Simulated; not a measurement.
# C2H4N2S: trial inputs and their diagnosis

Aim: try 3 inputs for C2H4N2S as typed, read how each ends, and find what has to change.

Method: the settings change from run to run; program: unnamed code, Gaussian basis.

## (1) The relaxed structure

An earlier PBE0-D4 in a triple-zeta def2 set relaxation fixed the geometry.

SMILES `C=NC(=N)S`, 9 atoms, charge 0, spin multiplicity 1.

Atoms are counted from 1 here; the program's logs count them from 0.

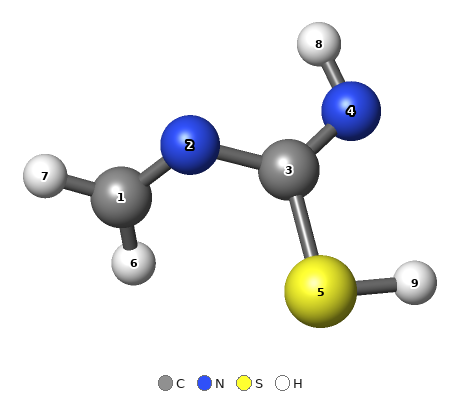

The structure; carbon grey, nitrogen blue, sulfur yellow, hydrogen white; atoms are numbered from 1 in the order of the file.

## (2) Attempt 1

Input file in.yaml:

```yaml
crystal:
  periodic: [true, true, true]
  atoms:
    - {symbol: C, position_ang: [0.721753, 0.900883, -1.185144]}
    - {symbol: N, position_ang: [0.899109, -0.111630, -0.453182]}
    - {symbol: C, position_ang: [-0.093102, -0.487173, 0.466789]}
    - {symbol: N, position_ang: [-0.606013, -1.637876, 0.528567]}
    - {symbol: S, position_ang: [-0.530389, 0.794252, 1.604225]}
    - {symbol: H, position_ang: [-0.172795, 1.530976, -1.139641]}
    - {symbol: H, position_ang: [1.493724, 1.164329, -1.906186]}
    - {symbol: H, position_ang: [-0.194880, -2.237578, -0.186165]}
    - {symbol: H, position_ang: [-1.428906, 0.037516, 2.253537]}
basis:
  gaussian: {orbitals: STO-3G, point_charges: [{charge: 0.50, position_ang: [4.026, 0.339, 0.551]}]}
total_charge: -1
magnetization: {spin_polarized: true, initial_magnetization: 1}
hamiltonian: {xc: {name: HF}}
output: {forces: true}
```

The run is started by

```console
$ dft run in.yaml --threads 2 --pin off --events-out ev --progress --plain --max-ram 4352MiB
```

Log:

```text
Error: YAML parse error: error: line 2 column 3: crystal: missing field `lattice` (a structure is typed as `lattice` and `atoms`, a molecule's as `atoms` in Å alone, or read from a run's directory, `checkpoint`)
 --> <input>:2:3
  |
1 | crystal:
2 |   periodic: [true, true, true]
  |   ^ crystal: missing field `lattice` (a structure is typed as `lattice` and `atoms`, a molecule's as `atoms` in Å alone, or read from a run's directory, `checkpoint`)
3 |   atoms:
4 |     - {symbol: C, position_ang: [0.721753, 0.900883, -1.185144]}
  |
```

Wall time 0.05 s (2 threads of Arm Neoverse V2, shared host).

What is wrong: Refused before any calculation. The molecule is marked periodic without a cell. It also asks for charge -1 and multiplicity 2, another species or state than the molecule above. To mend it, set periodic to false, or give a lattice, and remove the point charge, and set charge and spin to those of the species named.

## (3) Attempt 2

Input file in.yaml:

```yaml
crystal:
  periodic: [true, true, true]
  atoms:
    - {symbol: C, position_ang: [0.721753, 0.900883, -1.185144]}
    - {symbol: N, position_ang: [0.899109, -0.111630, -0.453182]}
    - {symbol: C, position_ang: [-0.093102, -0.487173, 0.466789]}
    - {symbol: N, position_ang: [-0.606013, -1.637876, 0.528567]}
    - {symbol: S, position_ang: [-0.530389, 0.794252, 1.604225]}
    - {symbol: H, position_ang: [-0.172795, 1.530976, -1.139641]}
    - {symbol: H, position_ang: [1.493724, 1.164329, -1.906186]}
    - {symbol: H, position_ang: [-0.194880, -2.237578, -0.186165]}
    - {symbol: H, position_ang: [-1.428906, 0.037516, 2.253537]}
basis:
  gaussian: {orbitals: "6-31++G**"}
magnetization: {spin_polarized: true, initial_magnetization: 2}
hamiltonian: {xc: {name: PBE0}, dispersion: d4}
scf: {lower_state_search: full}
output: {forces: true}
```

The command is unchanged.

Log:

```text
Error: YAML parse error: error: line 2 column 3: crystal: missing field `lattice` (a structure is typed as `lattice` and `atoms`, a molecule's as `atoms` in Å alone, or read from a run's directory, `checkpoint`)
 --> <input>:2:3
  |
1 | crystal:
2 |   periodic: [true, true, true]
  |   ^ crystal: missing field `lattice` (a structure is typed as `lattice` and `atoms`, a molecule's as `atoms` in Å alone, or read from a run's directory, `checkpoint`)
3 |   atoms:
4 |     - {symbol: C, position_ang: [0.721753, 0.900883, -1.185144]}
  |
```

Run time: 0.05 s. Hardware: 2 threads of Arm Neoverse V2, shared host.

**Diagnosis.** The program refused the input. The molecule is marked periodic without a cell. It also asks for charge 0 and multiplicity 3, another species or state than the molecule above. To mend it, set periodic to false, or give a lattice, and set charge and spin to those of the species named.

## (4) Attempt 3

Input file in.yaml:

```yaml
crystal:
  periodic: [false, false, false]
  atoms:
    - {symbol: C, position_ang: [0.714260, 0.892087, -1.223040]}
    - {symbol: N, position_ang: [0.906703, -0.085544, -0.441784]}
    - {symbol: C, position_ang: [-0.121501, -0.474646, 0.436652]}
    - {symbol: N, position_ang: [-0.606544, -1.627031, 0.533532]}
    - {symbol: S, position_ang: [-0.511520, 0.725926, 1.625011]}
    - {symbol: H, position_ang: [-0.191770, 1.540332, -1.140305]}
    - {symbol: H, position_ang: [1.460188, 1.159851, -1.864096]}
    - {symbol: H, position_ang: [-0.147883, -2.215379, -0.125655]}
    - {symbol: H, position_ang: [-1.428659, 0.001403, 2.278184]}
basis:
  gaussian: {orbitals: cc-pVTZ-PP, fitting: {mean_field: cc-pVTZ-jkfit}}
total_charge: -1
magnetization: {spin_polarized: true, initial_magnetization: 1}
hamiltonian: {xc: {name: BHLYP}, pseudopotentials: {relativity: scalar}}
output: {forces: true}
```

The command is unchanged.

Log:

```text
Functional definition: BHLYP
  name "BHLYP"
  cite "Becke, J. Chem. Phys. 98, 1372 (1993) doi:10.1063/1.464304"
  cite "Becke, Phys. Rev. A 38, 3098 (1988) doi:10.1103/PhysRevA.38.3098"
  cite "Lee, Yang & Parr, Phys. Rev. B 37, 785 (1988) doi:10.1103/PhysRevB.37.785"
  parameter a = 0.5
  exchange = (1 - a)*b88_x + a*exact_x
  correlation = lyp_c
Error: <dir> the basis set cc-pVTZ-PP has no functions for C
```

It took 0.05 s on 2 threads of Arm Neoverse V2, shared host.

What is wrong: The program refused the input. The basis set is misnamed or doesn't suit the job. It also asks for charge -1 and multiplicity 2, another species or state than the molecule above. Its coordinates are also moved off the relaxed structure. Fix: name an orbital basis set that the library holds for every element here, and set charge and spin to those of the species named.

## (5) Summary

| attempt | level | ended | cause | time |
| --- | --- | --- | --- | --- |
| 1 | HF/STO-3G | refused | the molecule is marked periodic without a cell | 0.05 s |
| 2 | PBE0/6-31++G** | refused | the molecule is marked periodic without a cell | 0.05 s |
| 3 | BHLYP/cc-pVTZ-PP | refused | the basis set is misnamed or doesn't suit the job | 0.05 s |

In words: 3 refused. A refusal costs next to no computing time.
